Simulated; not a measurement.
La$_{2}$MgSi$_{2}$. A set of calculations on one system.

Space group P4/mbm; the calculation finds a residual pressure of about −4 GPa at this fixed cell. The cell comes from a database of computed structures, not from a measurement.

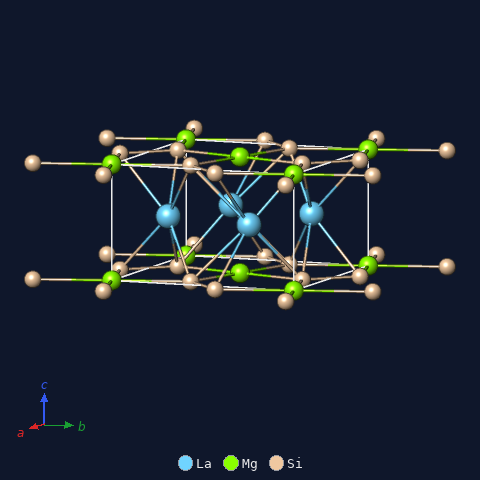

The conventional cell.

```cif
data_structure
_symmetry_space_group_name_H-M 'P 1'
_symmetry_Int_Tables_number 1
_cell_length_a 7.5349
_cell_length_b 7.5349
_cell_length_c 4.4902
_cell_angle_alpha 90.000
_cell_angle_beta 90.000
_cell_angle_gamma 90.000
_cell_volume 254.93
loop_
_atom_site_label
_atom_site_type_symbol
_atom_site_fract_x
_atom_site_fract_y
_atom_site_fract_z
_atom_site_occupancy
La1 La 0.68031 0.18031 0.50000 1
La2 La 0.31969 0.81969 0.50000 1
La3 La 0.18031 0.31969 0.50000 1
La4 La 0.81969 0.68031 0.50000 1
Mg1 Mg 0.00000 0.00000 0.00000 1
Mg2 Mg 0.50000 0.50000 0.00000 1
Si1 Si 0.11258 0.61258 0.00000 1
Si2 Si 0.88742 0.38742 0.00000 1
Si3 Si 0.61258 0.88742 0.00000 1
Si4 Si 0.38742 0.11258 0.00000 1
```

All numbers below come from DFT LDA, scalar-relativistic, plane waves, PAW.

Core electrons are frozen (PAW), so the maps are meaningful between the atoms, not at the nuclei.

### 1. Bonding charge

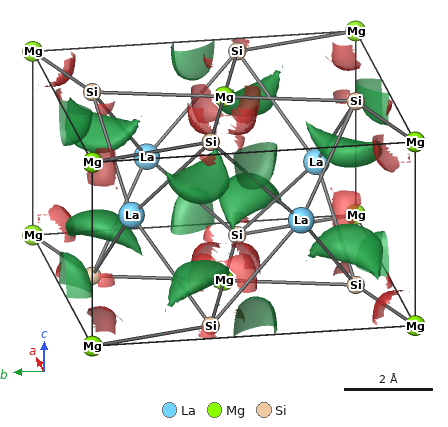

Deformation density (self-consistent density less superposed neutral spherical atoms): green surfaces at +0.03 and red ones at −0.03 e/Å³, in the conventional cell seen at an oblique angle (the regions close to the nuclei are left out). Cores are masked to 1.0 Å (La), 0.9 Å (Mg) and 0.8 Å (Si).

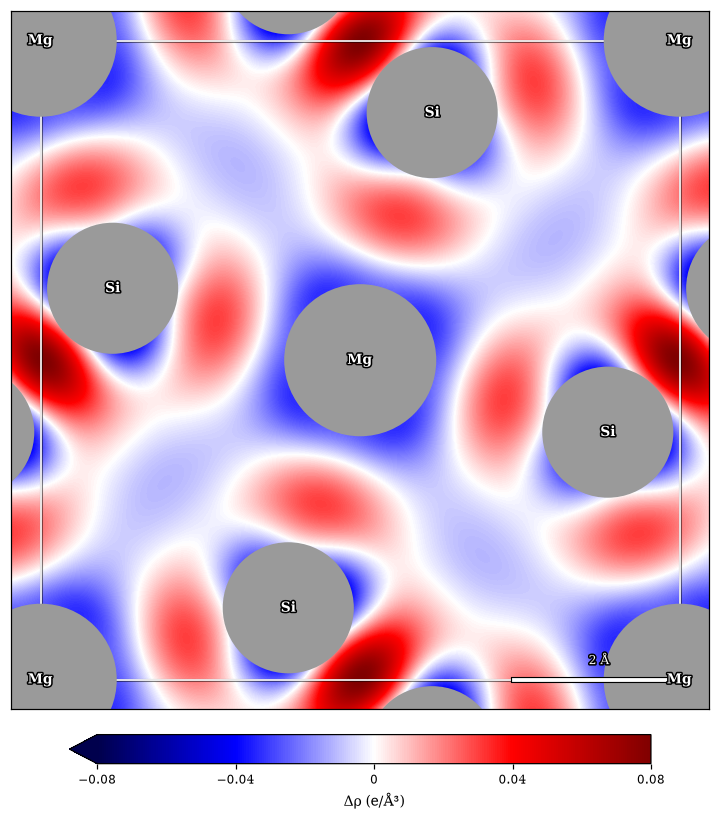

The same field as a map on the (001) plane of the conventional cell, with grey discs over the atomic cores.

Q: Where does charge go when the atoms form this crystal?

A: Si–Si (2.40 Å): Δρ is +0.08 e/Å³ at the midpoint, where it peaks: a build-up of bond charge. Mg–Si (3.04 Å): Δρ is +0.02 e/Å³ at the midpoint. La–Si (3.15 Å): Δρ is +0.02 e/Å³ at the midpoint (this contact isn't in the plane drawn). La–Mg (3.56 Å): Δρ is −0.014 e/Å³ at the midpoint (this contact isn't in the plane drawn). Over the whole cell, outside the masked cores, the largest gain, 0.08 e/Å³, lies 1.2 Å from a silicon nucleus, and the largest loss lies at the edge of the masked cores of Mg and Si. The rearranged charge, half the integral of |Δρ|, is about 0.16 e an atom. Bader charges: La +1.08, Mg +0.82 and Si −1.49 e. Among metals such charges hang on how the charge between the atoms is shared out.

### 2. Change of volume

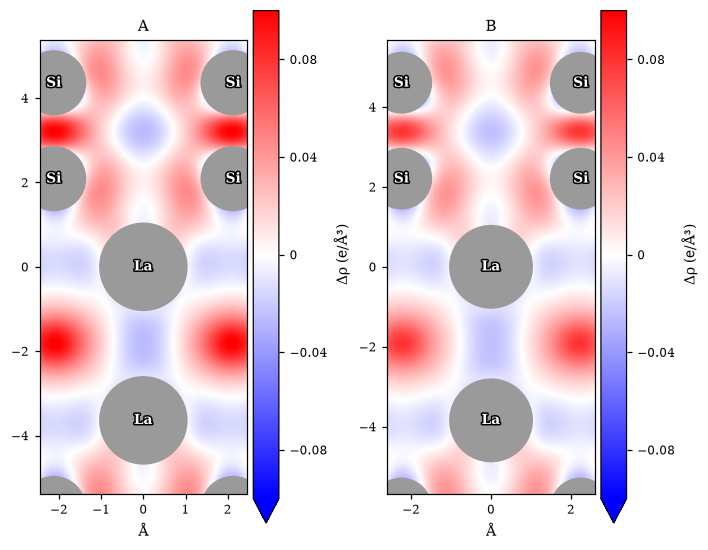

La$_{2}$MgSi$_{2}$: deformation density on the (11̄0) plane of the conventional cell at two volumes, with the same fractional coordinates and one colour scale. Grey discs cover the cores.

Q: How do the two volumes compare, and how does the bonding charge respond?

A: B is the larger cell: A has 85 % of the volume of B.
- From B to A, Si–Si goes from 2.40 to 2.27 Å, and Δρ at its midpoint from +0.08 to +0.1 e/Å³.
- From B to A, La–Si goes from 3.15 to 2.98 Å, and Δρ at its midpoint from +0.02 to +0.03 e/Å³.
- The pressure is −4.0 GPa in B and 9.0 GPa in A.
- The rearranged charge is 0.16 e an atom in B and 0.16 e in A.
- The scaled cell isn't relaxed: forces reach 0.6 eV/Å.

### 3. Taking out a sublattice

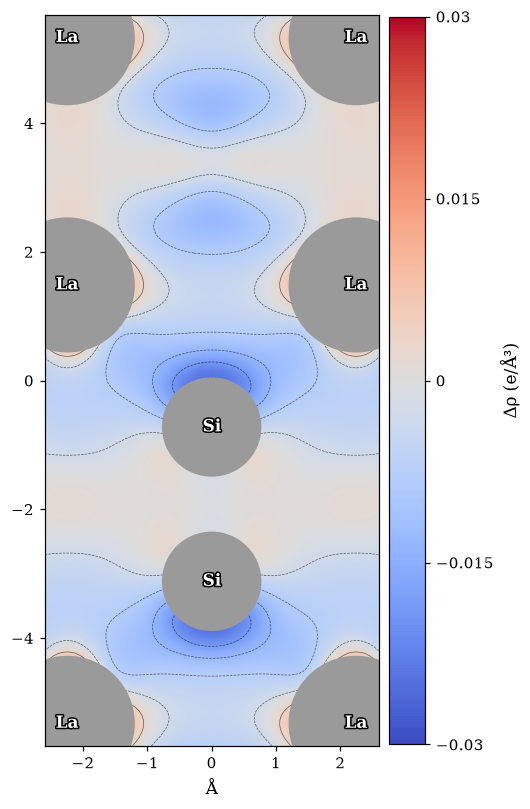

Density of the crystal less the densities of its Mg sublattice and of the rest (La and Si), each computed alone with the atoms in place (the rest with spin, the Mg sublattice without): a map on the (110) plane of the conventional cell, with grey discs over the atomic cores. Cores are masked to 1.0 Å (La), 0.9 Å (Mg) and 0.8 Å (Si).

Q: How does charge move when the Mg sublattice is put in?

A: Over the whole cell, outside the masked cores, the largest gain, 0.03 e/Å³, lies 1.1 Å from a silicon nucleus, and the largest loss lies at the edge of the masked core of Mg. About 0.5 e is rearranged for each Mg atom. By Bader's partition Mg carries +0.82 e, so it gives electrons to the rest. Among metals such charges hang on how the charge between the atoms is shared out.

Q: How much energy binds the Mg sublattice to the rest, with both frozen?

A: E(crystal) − E(Mg sublattice) − E(rest) is −3.6 eV for each Mg atom (negative: bound). The references are the frozen sublattices, not the elements, so this isn't a formation energy. A moment in a sublattice run without spin would make it less negative.

### 4. Putting it together

The two pressures give a mean stiffness −ΔP/Δln V of about 80 GPa over this range, with the atoms held at their fractional positions.

Run times: 2.2 min (base cell), 120 s (scaled cell), 3.8 min (the rest) and 12 s (sublattice Mg), on 2 threads of Arm Neoverse N1, with other jobs on the host.
